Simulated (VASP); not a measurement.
# Neighbours in Dy, shell by shell

Dysprosium (Dy) (space group P6₃/mmc, No. 194); a = 3.621 Å and c = 5.618 Å. The picture shows the structure after relaxing cell and atoms with PBE in VASP.

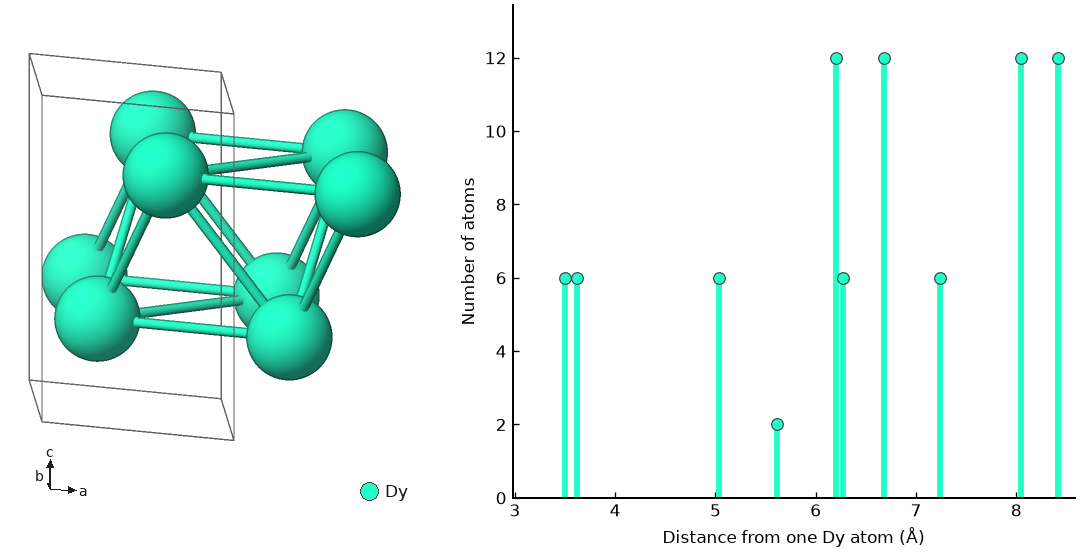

Counting outward from one Dy, the atoms come in shells: 6 Dy at 3.50 Å, 6 Dy at 3.62 Å, 6 Dy at 5.04 Å and 2 Dy at 5.62 Å. These are the distances at which a pair distribution function of the crystal peaks.

| distance (Å) | element | atoms |
| --- | --- | --- |
| 3.502 | Dy | 6 |
| 3.621 | Dy | 6 |
| 5.037 | Dy | 6 |
| 5.618 | Dy | 2 |
| 6.204 | Dy | 12 |
| 6.272 | Dy | 6 |
| 6.684 | Dy | 12 |
| 7.242 | Dy | 6 |
| 8.044 | Dy | 12 |
| 8.420 | Dy | 12 |

Measured cost: 3.1 min on 4 MPI ranks of Intel Xeon Platinum 8488C (Sapphire Rapids), shared host (VASP, cell relaxation, PBE, spin-polarised, Dy, 2 atoms, k-mesh 16×16×8, cutoff 520 eV).
